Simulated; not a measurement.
KV₃Se₂O₁₂ (charge −1): field-gradient calculation (part 1 of 2)

The run: field-gradient calculation of KV₃Se₂O₁₂ (P6₃, 36 atoms in the cell, total charge −1). Method and program: DFT, PBE, plane waves, PAW, no spin polarisation.

The structure derives from an entry of the Crystallography Open Database.

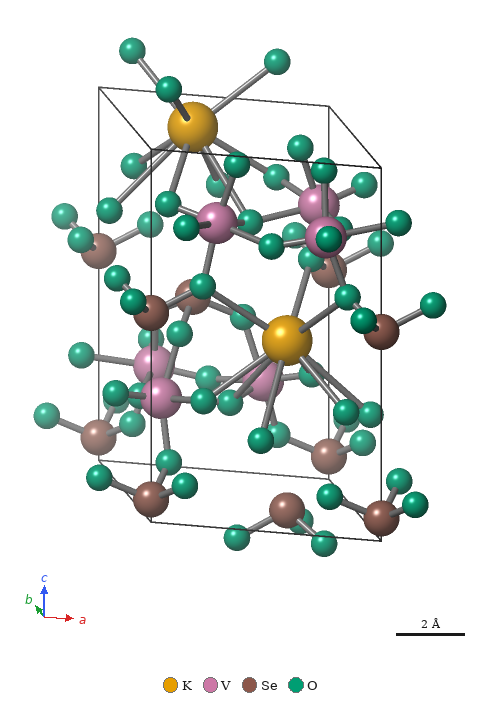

**Figure 1.** The structure (ball-and-stick view of the cell of the calculation, seen slightly off an axis; bonded neighbours outside the cell are drawn too).

**The input**
```yaml
crystal:
  lattice:
    - [7.121, 0.0, 0.0]
    - [-3.5605, 6.1669669003, 0.0]
    - [0.0, 0.0, 11.4]
  atoms:
    - { symbol: K, position: [0.3333333333, 0.6666666667, 0.9655] }
    - { symbol: K, position: [0.6666666667, 0.3333333333, 0.4655] }
    - { symbol: V, position: [0.7863, 0.12, 0.78346] }
    - { symbol: V, position: [0.6663, 0.7863, 0.28346] }
    - { symbol: V, position: [0.88, 0.6663, 0.78346] }
    - { symbol: V, position: [0.2137, 0.88, 0.28346] }
    - { symbol: V, position: [0.3337, 0.2137, 0.78346] }
    - { symbol: V, position: [0.12, 0.3337, 0.28346] }
    - { symbol: Se, position: [0.3333333333, 0.6666666667, 0.51033] }
    - { symbol: Se, position: [0.6666666667, 0.3333333333, 0.01033] }
    - { symbol: Se, position: [0.0, 0.0, 0.06094] }
    - { symbol: Se, position: [0.0, 0.0, 0.56094] }
    - { symbol: O, position: [0.801, 0.2193, 0.9465] }
    - { symbol: O, position: [0.5817, 0.801, 0.4465] }
    - { symbol: O, position: [0.7807, 0.5817, 0.9465] }
    - { symbol: O, position: [0.199, 0.7807, 0.4465] }
    - { symbol: O, position: [0.4183, 0.199, 0.9465] }
    - { symbol: O, position: [0.2193, 0.4183, 0.4465] }
    - { symbol: O, position: [0.8835, 0.1344, 0.6255] }
    - { symbol: O, position: [0.7491, 0.8835, 0.1255] }
    - { symbol: O, position: [0.8656, 0.7491, 0.6255] }
    - { symbol: O, position: [0.1165, 0.8656, 0.1255] }
    - { symbol: O, position: [0.2509, 0.1165, 0.6255] }
    - { symbol: O, position: [0.1344, 0.2509, 0.1255] }
    - { symbol: O, position: [0.7441, 0.8767, 0.8171] }
    - { symbol: O, position: [0.8674, 0.7441, 0.3171] }
    - { symbol: O, position: [0.1233, 0.8674, 0.8171] }
    - { symbol: O, position: [0.2559, 0.1233, 0.3171] }
    - { symbol: O, position: [0.1326, 0.2559, 0.8171] }
    - { symbol: O, position: [0.8767, 0.1326, 0.3171] }
    - { symbol: O, position: [0.5401, 0.0743, 0.7542] }
    - { symbol: O, position: [0.4658, 0.5401, 0.2542] }
    - { symbol: O, position: [0.9257, 0.4658, 0.7542] }
    - { symbol: O, position: [0.4599, 0.9257, 0.2542] }
    - { symbol: O, position: [0.5342, 0.4599, 0.7542] }
    - { symbol: O, position: [0.0743, 0.5342, 0.2542] }
kpoints:
  mp_grid: { grid: [4, 4, 2] }
scf:
  occupations: { method: fermi_dirac, width: 0.02 }
hamiltonian:
  xc: pbe
  pseudopotentials: { kind: paw }
output:
  forces: true
  stress: true
  populations: true
  efg:
    quadrupole_moments_barn: { K: 0.0603, V: -0.052, O: -0.02558 }
    contact_densities: true
total_charge: -1
```

Hardware: 1 thread of Arm Neoverse V1, 24 GiB of memory available, shared host.

Launch command:
```bash
dft run input.yaml --threads 1 --pin off --max-ram 3072MiB --backend cpu --events-out ev --progress --plain --runs-dir out
```

**Log**
```
Engine: dft, aarch64-unknown-linux-gnu
Pseudopotentials: kind: paw
Pseudopotential: K, paw, valence charge 9, recommended cutoff 420 eV (normal), K.paw
Pseudopotential: V, paw, valence charge 13, recommended cutoff 420 eV (normal), V.paw
Pseudopotential: Se, paw, valence charge 16, recommended cutoff 420 eV (normal), Se.paw
Pseudopotential: O, paw, valence charge 6, recommended cutoff 420 eV (normal), O.paw
Functional definition: PBE
  parameter kappa = 0.804
  parameter beta = 0.06672455060314922
  exchange = pbe_x(kappa = kappa, mu = beta*pi^2/3)
  correlation = pbe_c(beta = beta)
Crystal: 36 atoms, lattice volume = 500.631 Å³
Basis set: ecut = 420 eV, 9789 PW (Γ), exchange–correlation on 96×96×160 points (8 copies of the dense FFT grid, shifted against one another)
Bands: 189, of which v1, the nominal top of the filled ones, is band 153 counted from 1 (152 counted from 0)
Symmetry: 6 space group operations
Space group: P63 (ITA 173), of the structure as read, at distance tolerance 7.9e-5 Å
k-points: 8 of 32
Non-local potential: K, projectors of the file, l = 0: 3, l = 1: 2, l = 2: 2
Non-local potential: V, projectors of the file, l = 0: 3, l = 1: 2, l = 2: 3, l = 3: 1
Non-local potential: Se, projectors of the file, l = 0: 2, l = 1: 2, l = 2: 3, l = 3: 1
Non-local potential: O, projectors of the file, l = 0: 2, l = 1: 2, l = 2: 1
PAW form: soft (Blöchl's): semilocal exchange-correlation on the pseudo side does not see the compensation charge
PAW one-centre angular grid: K, 110 points (default); XC on 64 Gauss nodes
PAW one-centre angular grid: V, 590 points (default); XC on 64 Gauss nodes
PAW one-centre angular grid: Se, 590 points (default); XC on 64 Gauss nodes
PAW one-centre angular grid: O, 110 points (default); XC on 64 Gauss nodes
Initial density: superposition of atomic densities (neutral atoms scaled as one to the charged cell's electrons: chi_scale 0, normalization atom), corrected by the library's trained network
Initial wavefunctions: pseudopotential atomic-orbital guess
Functional: x = pbe(κ = 0.804, μ = 0.2195149727645171), c = pbe(β = 0.06672455060314922)
SCF iter   1: F=—  HF=-56042.318369 eV  |F-HF|=—  |Δ(HF+E_count)|=         —  Δρ=1.00e-2  dr2=5.34e-1  ethr=1.77e-3  ⟨swp⟩=6.1  Hψ=5901  notcnv=0
preconditioner: auto → LDOS  [metal: Δε(μ)=0.017 eV  Ē_g=11.408 eV  σ=0.020 eV  W_gap=0.21  n_scr=134 (ndim 8)  ℏωp=24.2 eV  f_vac=0.175  D(μ)=30.97/eV (n_scr^D=312)  β→1.0]
SCF iter   2: F=—  HF=-56042.209792 eV  |F-HF|=—  |Δ(HF+E_count)|=   1.09e-1  Δρ=5.62e-3  dr2=1.14e-1  ethr=1.75e-4  ⟨swp⟩=2.1  Hψ=2742  notcnv=0  defer=148
SCF iter   3: F=—  HF=-56042.184432 eV  |F-HF|=—  |Δ(HF+E_count)|=   2.54e-2  Δρ=1.38e-3  dr2=1.45e-2  ethr=3.73e-5  ⟨swp⟩=2.0  Hψ=2728  notcnv=0  defer=148
SCF iter   4: F=—  HF=-56042.182271 eV  |F-HF|=—  |Δ(HF+E_count)|=   2.16e-3  Δρ=7.95e-4  dr2=4.87e-3  ethr=4.75e-6  ⟨swp⟩=2.0  Hψ=2534  notcnv=0  defer=148
SCF iter   5: F=—  HF=-56042.181740 eV  |F-HF|=—  |Δ(HF+E_count)|=   5.31e-4  Δρ=5.06e-4  dr2=2.00e-3  ethr=1.60e-6  ⟨swp⟩=2.8  Hψ=2365  notcnv=0  defer=148
SCF iter   6: F=—  HF=-56042.181405 eV  |F-HF|=—  |Δ(HF+E_count)|=   3.35e-4  Δρ=2.88e-4  dr2=5.37e-4  ethr=6.57e-7  ⟨swp⟩=2.0  Hψ=1879  notcnv=0  defer=148
SCF iter   7: F=—  HF=-56042.181350 eV  |F-HF|=—  |Δ(HF+E_count)|=   5.50e-5  Δρ=1.07e-4  dr2=6.28e-5  ethr=1.76e-7  ⟨swp⟩=2.0  Hψ=1940  notcnv=0  defer=148
SCF iter   8: F=—  HF=-56042.181629 eV  |F-HF|=—  |Δ(HF+E_count)|=   2.79e-4  Δρ=4.42e-5  dr2=9.77e-6  ethr=2.06e-8  ⟨swp⟩=2.5  Hψ=2498  notcnv=0  defer=148
SCF iter   9: F=—  HF=-56042.181629 eV  |F-HF|=—  |Δ(HF+E_count)|=   7.62e-7  Δρ=1.25e-5  dr2=8.69e-7  ethr=3.20e-9  ⟨swp⟩=2.0  Hψ=2377  notcnv=0  defer=148
SCF iter  10: F=-56042.181629 eV  HF=-56042.181629 eV  |F-HF|=4.61e-8  |Δ(HF+E_count)|=   6.41e-8  Δρ=4.18e-6  dr2=8.33e-8  ethr=3.28e-11  ⟨swp⟩=9.0  Hψ=6705  notcnv=0
SCF 1 converged in 10 iterations: F = -56042.181629 eV  dr2 = 8.33e-8
  greatest PAW one-centre occupation: 1.000 electrons in one spin orbital (limit 2), on the Se atom at site 9 (counted from 0), in its partial waves of l = 2
```

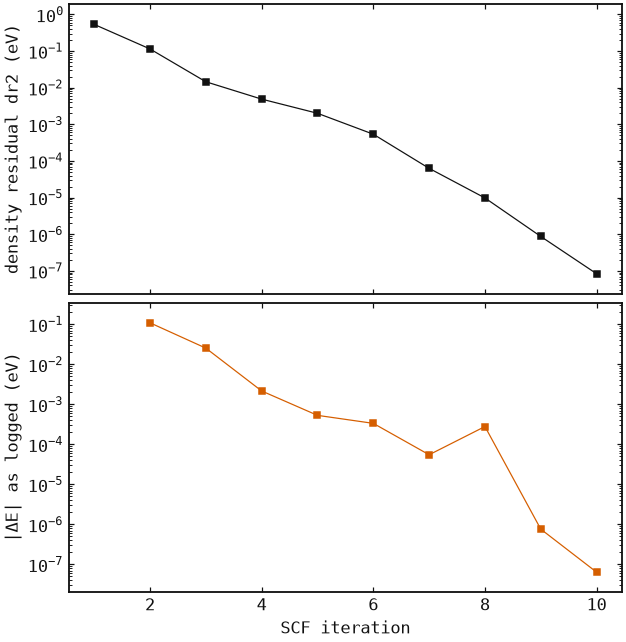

**Figure 2.** Convergence of the self-consistent field: density residual dr2 and size of the energy change against the SCF iteration. The residual falls at every step.

```
SCF converged after 10 iterations
Free energy (F): -56042.181629 eV
Harris-Foulkes:  -56042.181629 eV  (|F-HF|=4.61e-8)
Internal energy: -56042.137541 eV  (E = F + TS)
E sigma→0 (E₀):  -56042.159585 eV
Entropy (-TS):   -0.044088 eV (-1.225 meV/atom)
Fermi energy:    7.853694 eV
--- Per-component energies (eV) ---
  E_band       = -4122.444357
  E_kinetic    = 7207.013029
  E_local      = -34501.767523  (includes V_loc(G=0)·N_el)
  E_nonlocal   = -1474.543008
  E_hartree    = 14926.335796
  E_xc         = -3240.579959
  E_vxc        = -3973.607081  (∫ρ·V_xc dr)
  E_paw        = -19681.181159  (= ΣΔE_a)
  E_vpaw       = -1232.287829  (= ΣTr[D̂ρ^β])
  E_aug_tail   = 0.058392  (compensation charges beyond the density's cutoff)
  E_ewald      = -19277.473109
  E_smearing   = -0.044088  (= −TS)
  E_closure    = -0.000000  (closes the sum)
  E_deformation_potential = -13.436439  (in the stress; not in F)
  Σ components = -56042.181629   (vs F -56042.181629, Δ=0.00e0)
--- Forces (eV/Å), atoms counted from 1 ---
  atom   1  K     -0.00000000     0.00000000    -0.09333014
  atom   2  K     -0.00000000    -0.00000000    -0.09333014
  atom   3  V      0.28011096     0.80093977    -0.01790964
  atom   4  V     -0.55357871     0.64305309    -0.01790964
  atom   5  V     -0.83368967    -0.15788668    -0.01790964
  atom   6  V     -0.28011096    -0.80093977    -0.01790964
  atom   7  V      0.55357871    -0.64305309    -0.01790964
  atom   8  V      0.83368967     0.15788668    -0.01790964
  atom   9  Se     0.00000000     0.00000000     0.98638677
  atom  10  Se     0.00000000    -0.00000000     0.98638677
  atom  11  Se    -0.00000000    -0.00000000    -0.83476718
  atom  12  Se    -0.00000000     0.00000000    -0.83476718
  atom  13  O      0.55403210    -0.27416474    -0.00050663
  atom  14  O      0.51444968     0.34272351    -0.00050663
  atom  15  O     -0.03958242     0.61688824    -0.00050663
  atom  16  O     -0.55403210     0.27416474    -0.00050663
  atom  17  O     -0.51444968    -0.34272351    -0.00050663
  atom  18  O      0.03958242    -0.61688824    -0.00050663
  atom  19  O     -0.33983908     0.22458860    -0.17627358
  atom  20  O     -0.36441898    -0.18201498    -0.17627358
  atom  21  O     -0.02457989    -0.40660358    -0.17627358
  atom  22  O      0.33983908    -0.22458860    -0.17627358
  atom  23  O      0.36441898     0.18201498    -0.17627358
  atom  24  O      0.02457989     0.40660358    -0.17627358
  atom  25  O      0.39089866    -0.73038205     0.28277269
  atom  26  O      0.82797874    -0.02666286     0.28277269
  atom  27  O      0.43708008     0.70371919     0.28277269
  atom  28  O     -0.39089866     0.73038205     0.28277269
  atom  29  O     -0.82797874     0.02666286     0.28277269
  atom  30  O     -0.43708008    -0.70371919     0.28277269
  atom  31  O     -0.71148982     0.18691334    -0.10759695
  atom  32  O     -0.51761661    -0.52271159    -0.10759695
  atom  33  O      0.19387321    -0.70962492    -0.10759695
  atom  34  O      0.71148982    -0.18691334    -0.10759695
  atom  35  O      0.51761661     0.52271159    -0.10759695
  atom  36  O     -0.19387321     0.70962492    -0.10759695
  max |Σ_I F_I| component: 5.06e-4 eV/Å
--- Stress (GPa, compression-positive) ---
        5.041824       0.000001       0.000000
       -0.000001       5.041824      -0.000000
        0.000000      -0.000000       4.455324
  P = ⅓ Tr σ = 4.8463 GPa (48.463 kbar)
--- PAW observables at the nuclei: V_zz in 10²¹ V/m², potentials from the cell's mean, atoms counted from 1 ---
  atom   1  K  V_zz =    -0.016093   η = 0.0000   by run symmetry: allowed   C_q = -0.0235 MHz
            electrostatic potential = -2065.212184 V   contact ρ = 34766.062945 e/Å³
  atom   2  K  V_zz =    -0.016093   η = 0.0000   by run symmetry: allowed   C_q = -0.0235 MHz
            electrostatic potential = -2065.212184 V   contact ρ = 34766.062945 e/Å³
  atom   3  V  V_zz =    -5.125333   η = 0.5898   by run symmetry: allowed   C_q = +6.4444 MHz
            electrostatic potential = -2686.251312 V   contact ρ = 66015.687189 e/Å³
  atom   4  V  V_zz =    -5.125333   η = 0.5898   by run symmetry: allowed   C_q = +6.4444 MHz
            electrostatic potential = -2686.251312 V   contact ρ = 66015.687190 e/Å³
  atom   5  V  V_zz =    -5.125333   η = 0.5898   by run symmetry: allowed   C_q = +6.4444 MHz
            electrostatic potential = -2686.251312 V   contact ρ = 66015.687189 e/Å³
  atom   6  V  V_zz =    -5.125333   η = 0.5898   by run symmetry: allowed   C_q = +6.4444 MHz
            electrostatic potential = -2686.251312 V   contact ρ = 66015.687189 e/Å³
  atom   7  V  V_zz =    -5.125333   η = 0.5898   by run symmetry: allowed   C_q = +6.4444 MHz
            electrostatic potential = -2686.251312 V   contact ρ = 66015.687190 e/Å³
  atom   8  V  V_zz =    -5.125333   η = 0.5898   by run symmetry: allowed   C_q = +6.4444 MHz
            electrostatic potential = -2686.251312 V   contact ρ = 66015.687189 e/Å³
  atom   9  Se V_zz =   -36.266040   η = 0.0000   by run symmetry: allowed
            electrostatic potential = -4704.457343 V   contact ρ = 262901.389201 e/Å³
  atom  10  Se V_zz =   -36.266040   η = 0.0000   by run symmetry: allowed
            electrostatic potential = -4704.457343 V   contact ρ = 262901.389201 e/Å³
  atom  11  Se V_zz =   -35.924821   η = 0.0000   by run symmetry: allowed
            electrostatic potential = -4704.591182 V   contact ρ = 262911.895129 e/Å³
  atom  12  Se V_zz =   -35.924821   η = 0.0000   by run symmetry: allowed
            electrostatic potential = -4704.591182 V   contact ρ = 262911.895129 e/Å³
  atom  13  O  V_zz =   +13.125396   η = 0.1979   by run symmetry: allowed   C_q = -8.1183 MHz
            electrostatic potential = -620.336490 V   contact ρ = 2159.068685 e/Å³
  atom  14  O  V_zz =   +13.125396   η = 0.1979   by run symmetry: allowed   C_q = -8.1183 MHz
            electrostatic potential = -620.336490 V   contact ρ = 2159.068685 e/Å³
  atom  15  O  V_zz =   +13.125396   η = 0.1979   by run symmetry: allowed   C_q = -8.1183 MHz
            electrostatic potential = -620.336490 V   contact ρ = 2159.068685 e/Å³
  atom  16  O  V_zz =   +13.125396   η = 0.1979   by run symmetry: allowed   C_q = -8.1183 MHz
            electrostatic potential = -620.336490 V   contact ρ = 2159.068685 e/Å³
  atom  17  O  V_zz =   +13.125396   η = 0.1979   by run symmetry: allowed   C_q = -8.1183 MHz
            electrostatic potential = -620.336490 V   contact ρ = 2159.068685 e/Å³
  atom  18  O  V_zz =   +13.125396   η = 0.1979   by run symmetry: allowed   C_q = -8.1183 MHz
            electrostatic potential = -620.336490 V   contact ρ = 2159.068685 e/Å³
  atom  19  O  V_zz =   +13.195405   η = 0.2984   by run symmetry: allowed   C_q = -8.1616 MHz
            electrostatic potential = -620.425861 V   contact ρ = 2158.910296 e/Å³
  atom  20  O  V_zz =   +13.195405   η = 0.2984   by run symmetry: allowed   C_q = -8.1616 MHz
            electrostatic potential = -620.425861 V   contact ρ = 2158.910296 e/Å³
  atom  21  O  V_zz =   +13.195405   η = 0.2984   by run symmetry: allowed   C_q = -8.1616 MHz
            electrostatic potential = -620.425861 V   contact ρ = 2158.910296 e/Å³
  atom  22  O  V_zz =   +13.195405   η = 0.2984   by run symmetry: allowed   C_q = -8.1616 MHz
            electrostatic potential = -620.425861 V   contact ρ = 2158.910296 e/Å³
  atom  23  O  V_zz =   +13.195405   η = 0.2984   by run symmetry: allowed   C_q = -8.1616 MHz
            electrostatic potential = -620.425861 V   contact ρ = 2158.910296 e/Å³
  atom  24  O  V_zz =   +13.195405   η = 0.2984   by run symmetry: allowed   C_q = -8.1616 MHz
            electrostatic potential = -620.425861 V   contact ρ = 2158.910296 e/Å³
  atom  25  O  V_zz =    -3.820537   η = 0.8377   by run symmetry: allowed   C_q = +2.3631 MHz
            electrostatic potential = -621.081998 V   contact ρ = 2159.780072 e/Å³
  atom  26  O  V_zz =    -3.820537   η = 0.8377   by run symmetry: allowed   C_q = +2.3631 MHz
            electrostatic potential = -621.081998 V   contact ρ = 2159.780072 e/Å³
  atom  27  O  V_zz =    -3.820537   η = 0.8377   by run symmetry: allowed   C_q = +2.3631 MHz
            electrostatic potential = -621.081998 V   contact ρ = 2159.780072 e/Å³
  atom  28  O  V_zz =    -3.820537   η = 0.8377   by run symmetry: allowed   C_q = +2.3631 MHz
            electrostatic potential = -621.081998 V   contact ρ = 2159.780072 e/Å³
  atom  29  O  V_zz =    -3.820537   η = 0.8377   by run symmetry: allowed   C_q = +2.3631 MHz
            electrostatic potential = -621.081998 V   contact ρ = 2159.780072 e/Å³
  atom  30  O  V_zz =    -3.820537   η = 0.8377   by run symmetry: allowed   C_q = +2.3631 MHz
            electrostatic potential = -621.081998 V   contact ρ = 2159.780072 e/Å³
  atom  31  O  V_zz =    -3.799941   η = 0.7821   by run symmetry: allowed   C_q = +2.3503 MHz
            electrostatic potential = -621.078687 V   contact ρ = 2159.902496 e/Å³
  atom  32  O  V_zz =    -3.799941   η = 0.7821   by run symmetry: allowed   C_q = +2.3503 MHz
            electrostatic potential = -621.078687 V   contact ρ = 2159.902496 e/Å³
  atom  33  O  V_zz =    -3.799941   η = 0.7821   by run symmetry: allowed   C_q = +2.3503 MHz
            electrostatic potential = -621.078687 V   contact ρ = 2159.902496 e/Å³
  atom  34  O  V_zz =    -3.799941   η = 0.7821   by run symmetry: allowed   C_q = +2.3503 MHz
            electrostatic potential = -621.078687 V   contact ρ = 2159.902496 e/Å³
  atom  35  O  V_zz =    -3.799941   η = 0.7821   by run symmetry: allowed   C_q = +2.3503 MHz
            electrostatic potential = -621.078687 V   contact ρ = 2159.902496 e/Å³
```

Timing: the run behind this (36 atoms in its input) took 2.4 min of wall time on one thread of Arm Neoverse V1. The machine was shared, and the program was a development build.
